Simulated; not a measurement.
# V_N-Cd_Al in AlN (P6_3mc), charge 0, part 2 of 2

How does the lattice of AlN (P6_3mc) respond to V_N-Cd_Al at charge 0, and which states lie at the filling edge? The model is a cell of 72 host atoms with 1 site emptied and Cd put on another atom's site.

Plane-wave PAW DFT, r2SCAN; relaxation and single points of a defect supercell.

So far: The structure; Relaxing the atoms, r2SCAN.

### Step 2. Relaxing the atoms, r2SCAN (continued)

Level of this step: plane-wave PAW DFT, r2SCAN; relaxation of all atoms of a defect supercell; PAW set soft_1.

The steps of the relaxation:

```csv
step,energy less that of the first step (eV),largest force component (eV/Å)
1,0.0000,6.1776
2,-3.5012,2.0404
3,-4.5610,0.5525
4,-4.6116,0.3328
5,-4.6310,0.0686
6,-4.6330,0.0313
7,-4.6336,0.0161
```

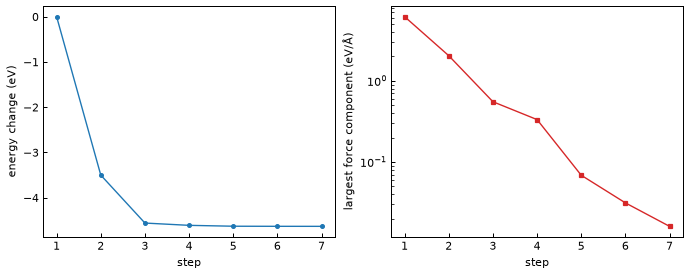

Energy and largest force along the relaxation.

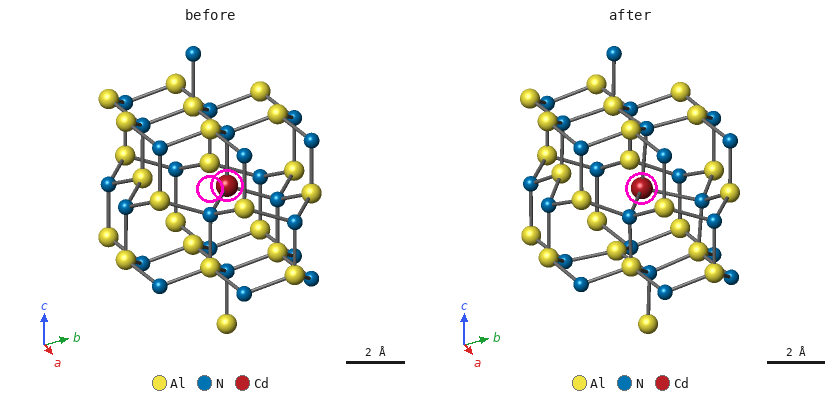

Before and after: the atoms that start within 5 Å of the centre. Cd57, which moves most, is ringed if it is among them. A ring with no atom in it marks the empty centre.

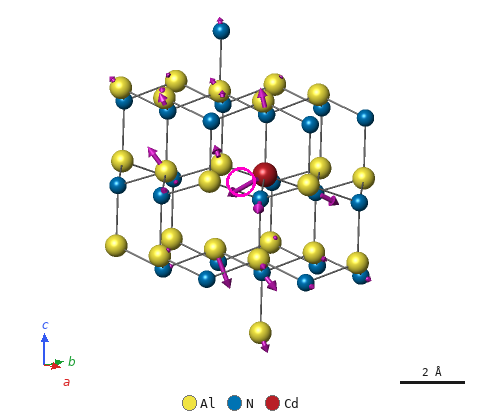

Displacements in the relaxation from the typed sites near the centre, exaggerated, the mean shift taken out; the longest in the cell stands for 0.35 Å. A ring marks the centre wherever it is empty.

The atoms that moved most (Å, from the sites as typed, ahead of the random displacement, the mean shift of all atoms taken out):

```csv
atom,dx,dy,dz,length
Cd57,-0.268,-0.149,-0.172,0.351
Al33,0.075,0.082,-0.260,0.283
N66,-0.008,0.178,-0.084,0.197
Al26,-0.062,-0.096,0.143,0.183
N58,0.132,-0.083,-0.078,0.175
N63,-0.038,-0.031,0.168,0.175
N59,0.101,0.057,-0.108,0.159
Al34,-0.070,-0.006,0.094,0.118
```

The largest force component ends at 0.0161 eV/Å, within the tolerance of 0.02 eV/Å. The energy fell by 4.63 eV, counted from the randomly displaced start.

Neighbours of the ideal centre at the end:

```csv
atom,distance (Å)
Cd57,0.600
Al34,2.473
N63,2.510
Al26,2.525
N58,2.545
N66,2.564
Al33,2.579
Al36,2.984
```

### Step 3. Levels and charges at this geometry

Defect states can disperse in a cell of this size, so the energy is taken again at a 2×2×2 shifted mesh, on the relaxed structure. This run also reports how far each state near the gap is spread, and the spin density at the nuclei.

The sampling is now a 2×2×2 shifted mesh.

File q0_M2.point/input.yaml:

```yaml
crystal:
  checkpoint: "../q0_M2.relax.run"
  host: checkpoint
basis:
  ecutwfc: 500
  xc_grid: 2
hamiltonian:
  xc: r2scan
  pseudopotentials: { kind: paw, paw: { folder: soft_1 } }
kpoints:
  mp_grid: { grid: [2, 2, 2], shift: [0.5, 0.5, 0.5] }
magnetization:
  spin_polarized: true
  initial_magnetization: 2
  spin_locking: { lock_magnetization: hard }
scf:
  occupations: { method: fermi_dirac, width: 0.01 }
  max_iter: 80
output:
  forces: true
  eigenvalues: true
  charged_corrections:
    epsilon: [4.49, 4.49, 4.72]
    static_epsilon: [8.15, 8.15, 9.65]
    defect_position: [0.666667, 0.5, 0.47]
  eigenstates: { localisation: true }
  populations: true
  efg: {}
  band_densities: [{ bands: [v1, v1] }, { bands: [c1, c1] }]
  write_density: true
  write_potential: true
  volumetric_format: npy
  elf: true
checkpoint:
  read: "../q0_M2.relax.run"
  write: "../q0_M2.point.run"
  compress: false
  write_wavefunctions: false
  write_every: 100000
```

The run is started by

```bash
$ dft run input.yaml --threads 8 --pin off --max-ram 15073MiB --backend cpu --events-out ev --progress --plain --runs-dir out
```

Numbers of over 12 decimals in the logs are rounded to 6 here.

Log:

```text
[...]
crystal.checkpoint: the structure is that of <dir>, a `relax` run, at its step 7: its result, under r2scan at a charge of 0 e; 71 atoms read, 0 with a starting moment; crystal.structure_sha256 for this input is
Cd: output.efg is read without spin–orbit coupling, which moves field gradients at and beside such atoms by some per cent and up to a factor of two; PAW files take it under magnetization.noncollinear and magnetization.spin_orbit
[...]
Crystal: 71 atoms, lattice volume = 748.907 Å³
Basis set: ecut = 500 eV, 18913 PW (Γ), exchange–correlation on 144×144×150 points (8 copies of the dense FFT grid, shifted against one another)
Bands: 222, of which v1, the nominal top of the filled ones, is band 150 counted from 1 (149 counted from 0)
Symmetry: 1 space group operations
[...]
k-points: 4 of 8 (time reversal used)
[...]
Stability of the state it starts from, as read at its close in the collinear treatment: not read, because the mixer in use, unlike msr1, does not test its closes by its own steps (another_mixer); its run was given moments
Starting moments: Σ|m| = 2 μB on 71 of 71 sites; this step starts from the density that it was given
[...]
SCF iter  11: F=-40757.748623 eV  HF=-40757.748623 eV  |F-HF|=1.94e-9  |Δ(HF+E_count)|=   1.06e-8  Δρ=6.75e-7 (↑6.20e-7 ↓6.75e-7)  dr2=8.63e-9  dr2_τ=6.86e-11  dr2_m=2.05e-10  M=2.000 μB ∫|m|=2.116 μB  ethr=1.10e-11  ⟨swp⟩=6.9  Hψ=7918  notcnv=0
SCF 1 converged in 11 iterations: F = -40757.748623 eV  dr2 = 8.63e-9
[...]
this state was not tested for a lower state beside it, because the mixer in use, unlike msr1, does not test its closes by its own steps (another_mixer; see scf.mixing.algorithm and scf.lower_state_search)
SCF converged after 11 iterations
Magnetization: 2.0000 μB (151.0000 up, 149.0000 down)
Absolute magnetization: 2.1285 μB (∫|ρ↑−ρ↓|, with the PAW one-centre terms)
[...]
Per-site moments (μB) at R_I (Å): [(8.786263283664891e-5, 0.777200), (0.000111332, 0.777490), (0.036813, 0.761260), [... 68 left out ...]
Free energy (F): -40757.748623 eV
[...]
Internal energy: -40757.748623 eV  (E = F + TS)
E sigma→0 (E₀):  -40757.748623 eV
Fermi energy:    9.606400 (↑ 11.237107, ↓ 7.951427) eV
[...]
--- Forces (eV/Å), atoms counted from 1 ---
  atom   1  Al     0.05740702     0.00360375    -0.06232420
  atom   2  Al    -0.07849213     0.01214536    -0.01435674
  [... 23 atoms left out ...]
  atom  26  Al     0.08221245     0.02666391    -0.02627387
  atom  27  N      0.00991523    -0.04203522     0.04895778
  [... 5 atoms left out ...]
  atom  33  Al     0.00519126    -0.13446185    -0.00494319
  atom  34  Al    -0.02138790     0.05284439     0.03750602
  [... 1 atom left out ...]
  atom  36  Al     0.00580394    -0.00135944    -0.06481041
  [... 20 atoms left out ...]
  atom  57  Cd    -0.02066253     0.01536611    -0.02641300
  atom  58  N      0.08128365    -0.04751414     0.01407820
  atom  59  N     -0.03740090     0.03519403     0.01439256
  [... 3 atoms left out ...]
  atom  63  N     -0.03926284     0.03337393     0.10821243
  [... 2 atoms left out ...]
  atom  66  N     -0.00931771    -0.04811192     0.05962256
  [... 5 atoms left out ...]
  max |Σ_I F_I| component: 7.42e-3 eV/Å
--- PAW observables at the nuclei: V_zz in 10²¹ V/m², potentials from the cell's mean, atoms counted from 1 ---
  [... 50 lines on atoms farther from the defect left out ...]
  atom  26  Al V_zz =    +4.842848   η = 0.2470   by run symmetry: allowed
            electrostatic potential = -1230.513935 V   contact ρ = 10109.550340 e/Å³   contact ρ_s (e/Å³): all electrons +1.361257, valence +1.307559
  atom  27  N  V_zz =    +1.286265   η = 0.6119   by run symmetry: allowed
[...]
atom  33  Al V_zz =    +4.510597   η = 0.3013   by run symmetry: allowed
[...]
atom  34  Al V_zz =    +5.481807   η = 0.1515   by run symmetry: allowed
[...]
atom  36  Al V_zz =    -1.229779   η = 0.7801   by run symmetry: allowed
[...]
atom  57  Cd V_zz =   +10.428103   η = 0.2188   by run symmetry: allowed
[...]
atom  58  N  V_zz =    +1.854894   η = 0.4219   by run symmetry: allowed
[...]
atom  59  N  V_zz =    -0.350802   η = 0.4886   by run symmetry: allowed
[...]
atom  63  N  V_zz =    +2.600361   η = 0.0545   by run symmetry: allowed
[...]
atom  66  N  V_zz =    +1.695121   η = 0.4109   by run symmetry: allowed
[...]
--- Band table (eV; the first three rows and the last of 8) ---
[...]
[... further k-points left out ...]
--- Löwdin populations: 71 sites ---
  site symbol       q [e]    m [muB]
     0     Al      1.8583     0.0016
     1     Al      1.8594     0.0038
  [... 23 atoms left out ...]
    25     Al      2.1157     0.3346
    26      N      6.0502     0.0266
  [... 5 atoms left out ...]
    32     Al      2.1890     0.4119
    33     Al      2.0919     0.2856
  [... 1 atom left out ...]
    35     Al      1.9169     0.0055
  [... 20 atoms left out ...]
    56     Cd     18.5140     0.0679
    57      N      6.1474     0.0318
    58      N      6.0725     0.0821
  [... 3 atoms left out ...]
    62      N      6.1069     0.0980
  [... 2 atoms left out ...]
    65      N      6.1466     0.0543
  [... 5 atoms left out ...]
  spilling = 0.008666 (of n_electrons = 300.000000)
--- Band densities, each state counted as filled ---
  window                                       electrons  max residual (eV)  cut levels
  bands: [v1, v1]                    1.000000 + 1.000000             6.8e-5           0
  bands: [c1, c1]                    1.000000 + 1.000000             8.0e-5           0
```

Run time: 96 s. Hardware: 8 threads of Arm Neoverse V2, shared host; peak memory 7.5 GiB; 11 min of CPU time.

Reading the cycles: dr2 is the Hartree energy of the density residual (eV), the measure of convergence; HF is the Harris–Foulkes estimate of the energy, which meets the free energy F at convergence.

Under r2SCAN at a 2×2×2 shifted mesh the largest force component on this structure is 0.13 eV/Å, so it isn't at rest in these settings.

States next to the filling edge at the first k-point, on the run's own zero (eigenstates.tsv). The participation number counts the atoms that a state is spread over, of 71; bands count from 0.

```csv
spin,band,energy (eV),occupation,participation,largest share on,share
down,143,6.613,1.00,38.5,N62,0.06
down,144,6.638,1.00,39.9,N42,0.05
down,145,6.726,1.00,31.0,N58,0.09
down,146,6.766,1.00,34.1,N66,0.07
down,147,7.243,1.00,8.0,N58,0.27
down,148,7.429,1.00,8.9,N63,0.21
down,149,8.625,0.00,10.5,Cd57,0.21
down,150,12.167,0.00,13.6,Al26,0.19
down,151,12.292,0.00,17.2,Al33,0.13
down,152,12.480,0.00,15.5,Al34,0.15
down,153,13.059,0.00,66.4,Al26,0.02
up,145,6.692,1.00,34.1,N58,0.07
up,146,6.742,1.00,34.2,N66,0.06
up,147,7.119,1.00,10.0,N58,0.27
up,148,7.269,1.00,10.2,N66,0.25
up,149,7.392,1.00,15.7,N63,0.13
up,150,10.615,1.00,10.6,Al33,0.18
up,151,11.730,0.00,11.2,Al34,0.19
up,152,12.002,0.00,13.4,Cd57,0.18
up,153,13.020,0.00,66.5,Al26,0.02
up,154,13.093,0.00,62.3,Al33,0.04
up,155,13.324,0.00,64.8,Al26,0.03
```

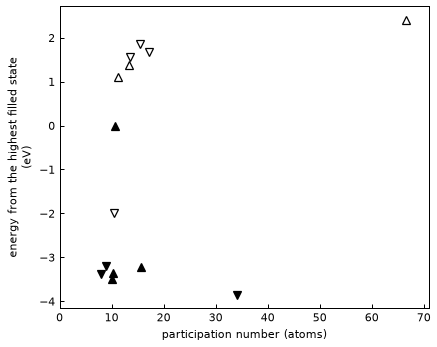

States next to the filling edge at the first k-point: energy against spread. Filled marks are occupied, open marks empty; triangles up and down are the spins.

Under r2SCAN at the first k-point of a 2×2×2 shifted mesh, the highest filled state is spin up, spread over 11 of 71 atoms, and the lowest empty one, 1.99 eV below it, is spin down, spread over 10 of 71 atoms.

Löwdin populations of the atoms near the centre, and their excess over far atoms of the same element, which can also hold differences between inequivalent host sites (the log counts sites from 0):

```csv
atom,distance from the centre (Å),electrons,excess
Cd57,0.60,18.514,-
Al34,2.47,2.092,0.229
N63,2.51,6.107,0.035
Al26,2.53,2.116,0.252
N58,2.55,6.147,0.076
N66,2.56,6.147,0.075
Al33,2.58,2.189,0.326
Al36,2.98,1.917,0.054
```

The largest moments in the atoms' spheres: N63 0.07, N59 0.07, Cd57 0.05, N32 0.05, N39 0.05, N66 0.04 μB.

Contact couplings A = (2/3) μ0 ge μB gN μN ρs / (2S h), for each element's most abundant magnetic isotope:

```csv
atom,isotope,distance from the centre (Å),contact spin density (e/Å³),A (MHz)
Cd57,111Cd,0.60,6.30,-444.1
Al33,27Al,2.58,1.66,143.5
Al26,27Al,2.53,1.36,117.6
Al34,27Al,2.47,0.664,57.3
N59,14N,3.06,0.576,13.8
N32,14N,3.34,0.465,11.1
Al18,27Al,3.90,0.122,10.5
Al61,27Al,4.87,0.112,9.7
N39,14N,3.29,0.391,9.4
N35,14N,3.68,0.345,8.3
```

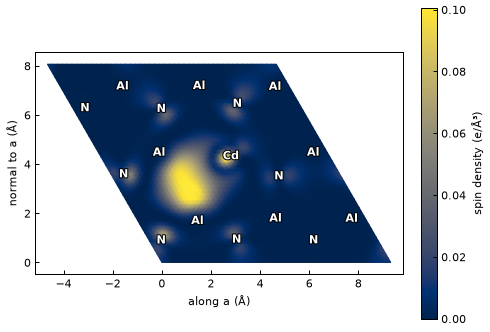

Spin density in the ab plane at fractional z = 0.470, through the centre, with atoms of Al and N and Cd within 0.45 Å of it.

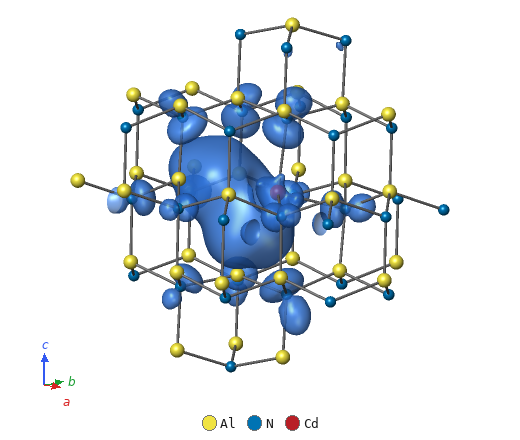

Surface of spin density = 0.016 e/Å³, which holds about 70 % of the integral of its size. Atoms within 5.5 Å of the centre are drawn.

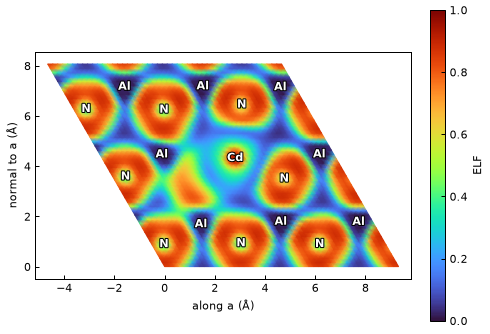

ELF in the ab plane at fractional z = 0.470, through the centre, with atoms of Al and N and Cd within 0.45 Å of it. It is the smooth field of the valence electrons, not physical close to the nuclei.

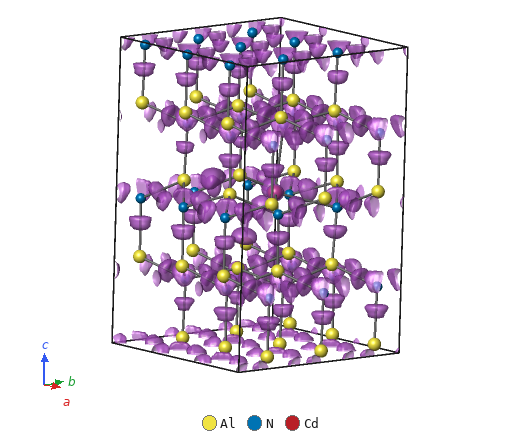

Surface of ELF = 0.85.

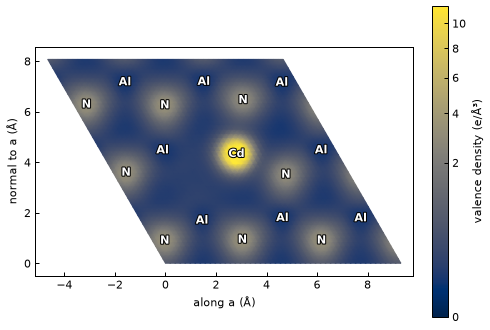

Valence density in the ab plane at fractional z = 0.470, through the centre, with atoms of Al and N and Cd within 0.45 Å of it. It is the smooth field of the valence electrons, not physical close to the nuclei. The colour scale is stretched toward low values.

From the caveats of place-levels on the r2SCAN run of this state at a 2×2×2 shifted mesh, each cut to its opening words:

- charge 0 (2 μB): the far atoms show a dipole or second moment of the defect's charge, for which the correction takes or leaves out 0.068 eV: further moments aren't read, and [...]
- charge 0 (2 μB): its moments are held at its close (magnetization.spin_locking), by a field of 1.135 eV a Bohr magneton, and its energy and levels are of the state that this [...]
- charge 0 (2 μB): flagged: stability check not made

### Step 4. Results

```json
{
  "charge": "0",
  "total moment": "2.00 μB, locked in the input",
  "energy over the lowest state of this charge, uncorrected": "3.19 eV",
  "energy gained in the first finished relaxation of this state as set up": "4.63 eV, from the randomly displaced start",
  "largest displacement from the ideal sites": "0.35 Å",
  "atoms nearest to the centre": "Cd 0.60, Al 2.47, N 2.51, Al 2.53, N 2.55, N 2.56, Al 2.58 Å",
  "highest filled state at the first k-point": "spin up, spread over 11 of 71 atoms",
  "lowest empty state at the first k-point": "1.99 eV below it, spin down, spread over 10 of 71 atoms",
  "largest contact hyperfine coupling": "-444 MHz (111Cd, Cd57)"
}
```

In words: At charge 0 the cell relaxes by 4.63 eV from its start (a figure that depends in part on that start) in its first finished relaxation; after the last one (r2SCAN) atoms stand up to 0.35 Å from the ideal sites; at the first k-point the highest filled state is spread over 11 of 71 atoms and the lowest empty one lies 1.99 eV below it. place-levels (r2SCAN) holds charge 0 at 0 μB (lowest) and 2 μB (3.11 eV over the lowest), and puts (+1/0) at 0.59 eV and (0/−1) at 4.30 eV above the valence top, with a gap of 4.88 eV. Another run of this charge, with another spin or start, lies 3.19 eV lower under r2SCAN at a 2×2×2 shifted mesh, so this is not the ground state. The energy fell by 4.634 eV from the randomly displaced start; against the sites as typed, Cd57 ends farthest off, by 0.35 Å, once the mean shift is taken out. What this leaves open: r2SCAN makes the gap too small and tends to spread out bound carriers; spin–orbit coupling, which can matter with heavy atoms, is left out; force components of up to 0.13 eV/Å remain in a run at the final settings.

[Logs are printed without paths, hosts, clocks, repeated set-up lines and the standing remarks that a program may print on its own settings, such as how far it seeks lower states.]

[Hosts, paths, dates, database ids (printed as entryN), source tags and the programs' standing remarks are cut or masked in the printed files.]

[A defect's name tells the site on which it was built; relaxed atoms can leave that site.]

[For some hosts the program warned that the k-mesh of the response run may be too coarse for force constants and the static dielectric constant; such warnings are not shown here.]
